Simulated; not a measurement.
# From r2SCAN to G0W0: Ta3N5 (Cmcm)

Wanted: the gap of Ta3N5 (Cmcm) with a many-body correction, and the time that it takes.

Method: r2SCAN, then G0W0 on it, plane waves, PAW.

**1. The structure**

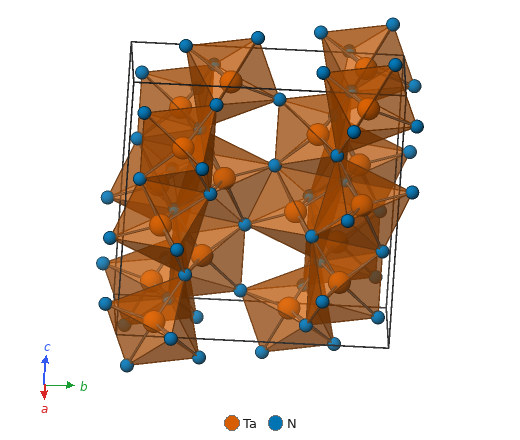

Start, viewed slightly off an axis; tantalum orange, nitrogen blue. This picture shows the conventional cell, with its axes. Some periodic images of atoms are drawn too.

As a file:

```cif
data_structure
_symmetry_space_group_name_H-M 'Cmcm'
_symmetry_Int_Tables_number 63
_cell_length_a 3.8862
_cell_length_b 10.2118
_cell_length_c 10.2624
_cell_angle_alpha 90.000
_cell_angle_beta 90.000
_cell_angle_gamma 90.000
_cell_volume 407.26
loop_
_atom_site_label
_atom_site_type_symbol
_atom_site_symmetry_multiplicity
_atom_site_Wyckoff_symbol
_atom_site_fract_x
_atom_site_fract_y
_atom_site_fract_z
_atom_site_occupancy
Ta1 Ta 4 c 0.00000 0.19710 0.75000 1
Ta2 Ta 8 f 0.00000 0.13455 0.05906 1
N1 N 4 c 0.50000 0.26322 0.75000 1
N2 N 8 f 0.00000 0.04701 0.61949 1
N3 N 8 f 0.00000 0.30862 0.57378 1
```

The cell and positions come from the Crystallography Open Database and are kept as given unless a step says otherwise. Spin-orbit coupling is left out unless a step names it. The default PAW set here is soft_2. Its files were made with PBE.

**2. Bands along the symmetry lines**

Levels along a band path and on the mesh show where this functional puts the band edges.

This step: DFT, r2SCAN, plane waves, PAW.

input.yaml reads:

```yaml
crystal:
  lattice:
    - [1.9431, -5.1059, 0.0]
    - [1.9431, 5.1059, 0.0]
    - [0.0, 0.0, 10.2624]
  atoms:
    - { symbol: Ta, position: [0.8029, 0.1971, 0.25] }
    - { symbol: Ta, position: [0.1971, 0.8029, 0.75] }
    - { symbol: Ta, position: [0.86545, 0.13455, 0.55906] }
    - { symbol: Ta, position: [0.13455, 0.86545, 0.05906] }
    - { symbol: Ta, position: [0.13455, 0.86545, 0.44094] }
    - { symbol: Ta, position: [0.86545, 0.13455, 0.94094] }
    - { symbol: "N", position: [0.23678, 0.76322, 0.25] }
    - { symbol: "N", position: [0.76322, 0.23678, 0.75] }
    - { symbol: "N", position: [0.95299, 0.04701, 0.11949] }
    - { symbol: "N", position: [0.04701, 0.95299, 0.61949] }
    - { symbol: "N", position: [0.04701, 0.95299, 0.88051] }
    - { symbol: "N", position: [0.95299, 0.04701, 0.38051] }
    - { symbol: "N", position: [0.69138, 0.30862, 0.07378] }
    - { symbol: "N", position: [0.30862, 0.69138, 0.57378] }
    - { symbol: "N", position: [0.30862, 0.69138, 0.92622] }
    - { symbol: "N", position: [0.69138, 0.30862, 0.42622] }
kpoints:
  mp_grid: { grid: [6, 6, 2] }
  band_path:
    path:
      - [[0.0, 0.0, 0.0], [-0.5, 0.5, 0.0], [-0.28620643, 0.71379357, 0.0]]
      - [[0.28620643, 0.28620643, 0.0], [0.0, 0.0, 0.0], [0.0, 0.0, 0.5], [0.28620643, 0.28620643, 0.5]]
      - [[-0.28620643, 0.71379357, 0.5], [-0.5, 0.5, 0.5], [-0.5, 0.5, 0.0]]
      - [[0.0, 0.0, 0.0], [0.0, 0.5, 0.0], [0.0, 0.5, 0.5], [0.0, 0.0, 0.5], [-0.5, 0.5, 0.5]]
    npoints: 10
hamiltonian:
  xc: r2scan
scf:
  occupations: { method: fermi_dirac, width: 0.02 }
  n_extra_bands: 9
output:
  eigenvalues: true
  write_density: true
  write_potential: true
  elf: true
  volumetric_format: npy
```

Started as:

```bash
$ dft run input.yaml --threads 3 --pin off --max-ram 92160MiB --backend cuda --events-out ev --progress --plain --runs-dir out --devices 1 --max-vram 13GiB
```

Numbers of over 12 decimals in the logs are rounded to 6 here.

The log of the run:

```text
scf.n_extra_bands = 9 over 64 filled bands (N_el = 128.0): the run solves 73 bands
GPUs: using 1 of 1 available (devices: 1).
Engine: dft, x86_64-unknown-linux-gnu
Pseudopotentials: kind: paw
Pseudopotential: Ta, paw, valence charge 13, recommended cutoff 500 eV (meta_gga), Ta.paw
Pseudopotential: N, paw, valence charge 5, recommended cutoff 500 eV (meta_gga), N.paw
Functional definition: r2SCAN
  parameter k0 = 0.174
  parameter k1 = 0.065
  parameter a1 = 4.9479
  exchange = r2scan_x(k0 = k0, k1 = k1, a1 = a1)
  correlation = r2scan_c
device memory: the entry about to start is reckoned to put 5.1 GiB on a device that reports 41.8 GiB free (of which the cap on the GPU budget leaves the run 13.0 GiB)
GPU FFT provider: cuFFT
GPU libraries: cuBLAS 13.8.2, cuFFT 12.4.0, cuSOLVER 12.3.4
Crystal: 16 atoms, lattice volume = 203.632 Å³
Basis set: ecut = 500 eV, 5109 PW (Γ), exchange–correlation on 160×160×300 points (64 copies of the dense FFT grid, shifted against one another)
Bands: 73, of which v1, the nominal top of the filled ones, is band 64 counted from 1 (63 counted from 0)
Symmetry: 8 space group operations
Space group: Cmcm (ITA 63), of the structure as read, at distance tolerance 5.9e-5 Å
k-points: 26 of 72
Non-local potential: Ta, projectors of the file, l = 0: 3, l = 1: 2, l = 2: 2, l = 3: 1
Non-local potential: N, projectors of the file, l = 0: 2, l = 1: 2, l = 2: 1
PAW form: soft (Blöchl's): semilocal exchange-correlation on the pseudo side does not see the compensation charge
PAW frozen core: Ta, regenerated for the run's functional (the file was generated under x = pbe(κ = 0.804, μ = 0.219515), c = pbe(β = 0.066725))
PAW frozen core: N, regenerated for the run's functional (the file was generated under x = pbe(κ = 0.804, μ = 0.219515), c = pbe(β = 0.066725))
PAW one-centre angular grid: Ta, 590 points (default); XC on 160 Gauss nodes
PAW one-centre angular grid: N, 302 points (default); XC on 160 Gauss nodes
Initial density: superposition of atomic densities (neutral atoms: chi_scale 0, normalization atom), corrected by the library's trained network
Initial wavefunctions: pseudopotential atomic-orbital guess
GPU buffer pool allocated for 120000 grid points (all kernels)
GPU transforms: local potential and band sums: pruned to the plane-wave sphere, on 40×40×75
Functional: x = r2scan, c = r2scan; τ floored in thin density (d = 2e-4 eV/Å³)
SCF iter   1: F=—  HF=-63534.163451 eV  |F-HF|=—  |Δ(HF+E_count)|=         —  Δρ=1.29e-2  dr2=3.67e-1  dr2_τ=1.47e0  ethr=1.77e-3  ⟨swp⟩=8.1  Hψ=7937  notcnv=0  defer=1
preconditioner: auto → Resta (q_TF=auto, 2.525 Å⁻¹)  ε∞=7.1  [insulator: Δε(μ)=1.717 eV  Ē_g=9.425 eV  σ=0.020 eV  W_gap=1.00  n_scr=56 (ndim 8)  ℏωp=23.3 eV  f_vac=0.062  D(μ)=0.00/eV (n_scr^D=0)  ε∞_Penn≈7.1]
SCF iter   2: F=—  HF=-63534.386457 eV  |F-HF|=—  |Δ(HF+E_count)|=   2.23e-1  Δρ=6.82e-3  dr2=5.05e-2  dr2_τ=1.30e-2  ethr=2.87e-4  ⟨swp⟩=2.6  Hψ=3455  notcnv=0  defer=80
SCF iter   3: F=—  HF=-63534.390441 eV  |F-HF|=—  |Δ(HF+E_count)|=   3.98e-3  Δρ=2.50e-3  dr2=7.96e-3  dr2_τ=9.55e-4  ethr=3.95e-5  ⟨swp⟩=2.5  Hψ=2972  notcnv=0  defer=80
SCF iter   4: F=—  HF=-63534.391574 eV  |F-HF|=—  |Δ(HF+E_count)|=   1.13e-3  Δρ=5.36e-4  dr2=5.59e-4  dr2_τ=1.29e-4  ethr=6.22e-6  ⟨swp⟩=2.1  Hψ=2618  notcnv=0  defer=80
SCF iter   5: F=—  HF=-63534.391721 eV  |F-HF|=—  |Δ(HF+E_count)|=   1.47e-4  Δρ=1.92e-4  dr2=1.12e-4  dr2_τ=7.36e-6  ethr=4.37e-7  ⟨swp⟩=2.0  Hψ=2858  notcnv=0  defer=80
SCF iter   6: F=—  HF=-63534.391201 eV  |F-HF|=—  |Δ(HF+E_count)|=   5.21e-4  Δρ=5.85e-5  dr2=1.17e-5  dr2_τ=8.28e-7  ethr=8.76e-8  ⟨swp⟩=2.0  Hψ=2562  notcnv=0  defer=80
SCF iter   7: F=—  HF=-63534.391494 eV  |F-HF|=—  |Δ(HF+E_count)|=   2.93e-4  Δρ=1.60e-5  dr2=8.28e-7  dr2_τ=7.00e-8  ethr=9.14e-9  ⟨swp⟩=2.0  Hψ=2686  notcnv=0  defer=80
SCF iter   8: F=-63534.391494 eV  HF=-63534.391494 eV  |F-HF|=4.35e-9  |Δ(HF+E_count)|=   3.96e-7  Δρ=4.72e-6  dr2=8.32e-8  dr2_τ=1.42e-8  ethr=7.81e-11  ⟨swp⟩=10.2  Hψ=6397  notcnv=0
SCF 1 converged in 8 iterations: F = -63534.391494 eV  dr2 = 8.32e-8
  greatest PAW one-centre occupation: 0.998 electrons in one spin orbital (limit 2), on the Ta atom at site 5 (counted from 0), in its partial waves of l = 0
device memory: the entry about to start is reckoned to put 3.5 GiB on a device that reports 33.1 GiB free (of which the cap on the GPU budget leaves the run 13.0 GiB)
NSCF: frozen V_eff on 114 k-points
SCF converged after 8 iterations
Free energy (F): -63534.391494 eV
Harris-Foulkes:  -63534.391494 eV  (|F-HF|=4.35e-9)
Internal energy: -63534.391494 eV  (E = F + TS)
E sigma→0 (E₀):  -63534.391494 eV
Fermi energy:    12.521594 eV
--- Per-component energies (eV) ---
  E_band       = -1108.268386
  E_kinetic    = 3507.168289
  E_local      = -7469.012327  (includes V_loc(G=0)·N_el)
  E_nonlocal   = 538.505575
  E_hartree    = 2647.969184
  E_xc         = -1824.647362
  E_vxc        = -2177.121426  (∫ρ·V_xc dr)
  E_paw        = -51826.103622  (= ΣΔE_a)
  E_vpaw       = -918.339872  (= ΣTr[D̂ρ^β])
  E_aug_tail   = 0.000634  (compensation charges beyond the density's cutoff)
  E_vtau       = 114.580805  (kinetic-family band-sum trace: ∫τ·v_τ [+ j·A + Jᵃ·Aᵃ] dr)
  E_ewald      = -9103.438537
  E_core_change = -4.833327  (= ΣΔE_core)
  E_smearing   = -0.000000  (= −TS)
  E_closure    = -0.000000  (closes the sum)
  Σ components = -63534.391494   (vs F -63534.391494, Δ=0.00e0)
--- Band table (eV; the first three rows and the last of 26) ---
  k-point 0: bands = [... 60 lower, 10.8794, 11.1769, 11.4183, 11.7103, 13.5383, 13.8314, 14.2204, 14.5597, ... 5 higher]
  k-point 1: bands = [... 60 lower, 10.9684, 10.9684, 11.1615, 11.1615, 13.7070, 13.7070, 14.6004, 14.6004, ... 5 higher]
  k-point 2: bands = [... 60 lower, 10.7904, 11.0233, 11.1313, 11.6085, 14.1061, 14.2551, 14.4122, 14.8203, ... 5 higher]
  k-point 25: bands = [... 60 lower, 10.5031, 10.5031, 11.1009, 11.1009, 13.6562, 13.6562, 14.7746, 14.7746, ... 5 higher]
```

It took 13 s on 1 × NVIDIA H100 80GB HBM3 (shared by 6 runs) with 3 threads of AMD EPYC 7R13 (Zen 3), shared host; peak memory 1.4 GiB.

In the SCF lines HF is the Harris–Foulkes energy and dr2 the Hartree energy of the density residual, in eV; the loop may stop once dr2 is under the threshold and the program's other checks hold. Hψ counts applications of the Hamiltonian.

This step gave:

```yaml
filled_bands: 64
gap: 1.545 eV
valence_top_at: k = (0.143, 0.143, 0.000)
conduction_bottom_at: Y
least_direct_gap: 1.805 eV
```

Over mesh and path the gap is 1.545 eV, from k = (0.143, 0.143, 0.000) to k = (-0.500, 0.500, 0.000). The least direct gap found is 1.805 eV, at k = (-0.250, 0.250, 0.000). On the 6×6×2 mesh alone the same run gives 1.592 eV, so that mesh misses an edge of r2SCAN: 1.592 − 1.545 = +0.047 eV.

The electronic bands at the labelled points (eV, zero at the top of the highest nominally filled band):

| point | band 61 | band 62 | band 63 | band 64 | band 65 | band 66 | band 67 | band 68 |
| --- | --- | --- | --- | --- | --- | --- | --- | --- |
| Γ | -0.88 | -0.59 | -0.34 | -0.05 | 1.77 | 2.07 | 2.46 | 2.80 |
| Y | -1.03 | -0.99 | -0.85 | -0.36 | 1.55 | 2.18 | 2.67 | 3.29 |
| C0 | -1.51 | -1.17 | -0.90 | -0.52 | 2.16 | 2.64 | 2.70 | 3.10 |
| jump to Σ0 | -1.51 | -1.17 | -0.90 | -0.52 | 2.16 | 2.64 | 2.70 | 3.10 |
| Γ | -0.88 | -0.59 | -0.34 | -0.05 | 1.77 | 2.07 | 2.46 | 2.80 |
| Z | -0.79 | -0.79 | -0.60 | -0.60 | 1.94 | 1.94 | 2.84 | 2.84 |
| A0 | -1.22 | -1.22 | -1.04 | -1.04 | 2.68 | 2.68 | 3.06 | 3.06 |
| jump to E0 | -1.22 | -1.22 | -1.04 | -1.04 | 2.68 | 2.68 | 3.06 | 3.06 |
| T | -1.26 | -1.26 | -0.66 | -0.66 | 1.89 | 1.89 | 3.01 | 3.01 |
| Y | -1.03 | -0.99 | -0.85 | -0.36 | 1.55 | 2.18 | 2.67 | 3.29 |
| jump to Γ | -0.88 | -0.59 | -0.34 | -0.05 | 1.77 | 2.07 | 2.46 | 2.80 |
| S | -1.13 | -1.09 | -0.61 | -0.44 | 2.08 | 2.13 | 2.97 | 3.29 |
| R | -0.81 | -0.81 | -0.57 | -0.57 | 2.29 | 2.29 | 3.01 | 3.01 |
| Z | -0.79 | -0.79 | -0.60 | -0.60 | 1.94 | 1.94 | 2.84 | 2.84 |
| T | -1.26 | -1.26 | -0.66 | -0.66 | 1.89 | 1.89 | 3.01 | 3.01 |

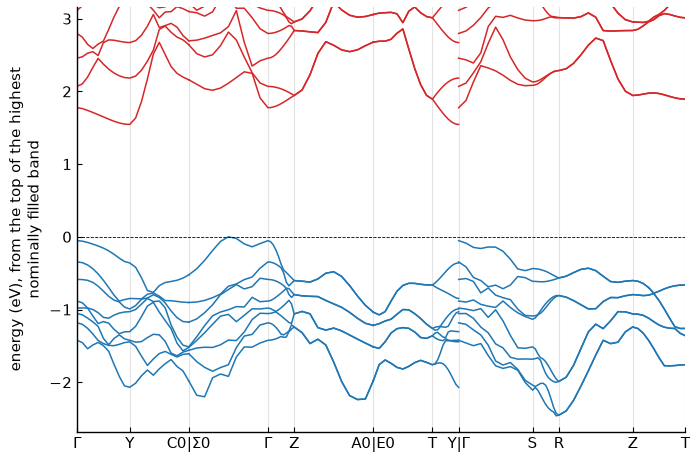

Electronic bands along the path; lines of filled and empty bands in two colours.

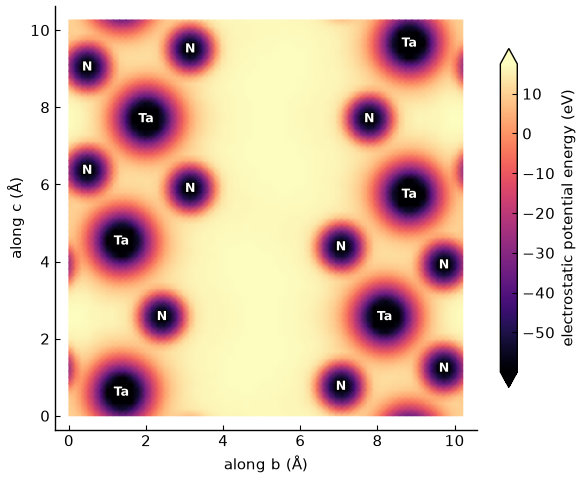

Electrostatic potential energy in the bc plane of the conventional cell at fractional x = 0.000, with atoms of Ta and N within 0.2 Å of it. With pseudopotentials it is smooth inside the atoms' cores, unlike the true potential.

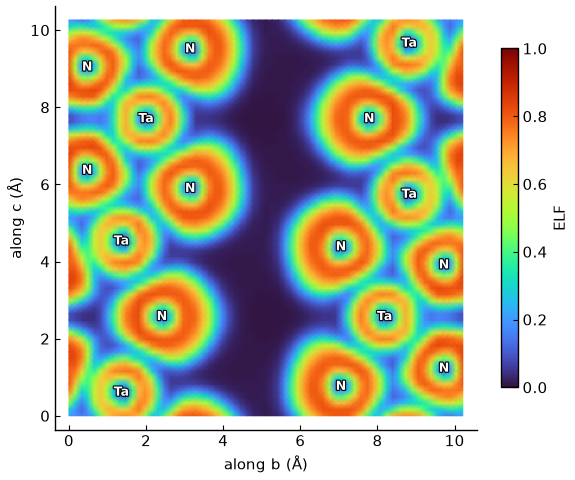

ELF in the bc plane of the conventional cell at fractional x = 0.000, with atoms of Ta and N within 0.2 Å of it. It is the smooth field of the valence electrons, not physical close to the nuclei.

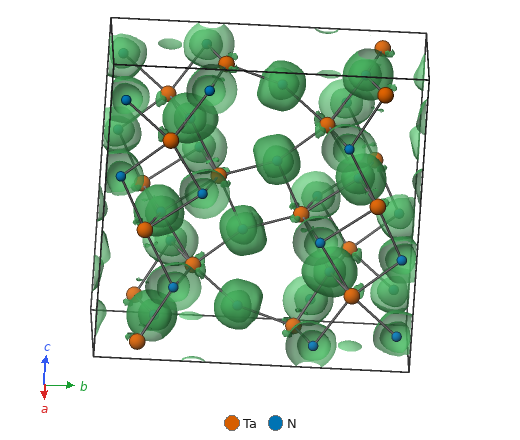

Surface of ELF = 0.76.

[end of part 1 of 3]

[Paths, hosts, dates, memory and timing lines, banners, echoed tables and standing remarks are left out of the program output.]

[Logs are printed without paths, hosts, clocks, repeated set-up lines and the standing remarks that a program may print on its own settings, such as how far it seeks lower states.]

[Runs of the session that timed out or met a known fault of the program may be left out.]

[Cells called generated may have been cut or substituted from an entry of the Crystallography Open Database or the Materials Project.]

[Hosts, paths, dates, database ids (printed as entryN), source tags and the programs' standing remarks are cut or masked in the printed files.]

[Where an RPA ε∞ is given, it is that of the G0W0 mesh and is not shown converged in it. Names of k-points follow the symmetry that the program found, which can be lower than the space group named. Band edges on a path are those of the sampled points; other points can move an edge, and change direct to indirect where valleys lie close.]

[Hybrid gaps are those of their k-mesh and are not shown converged in it.]
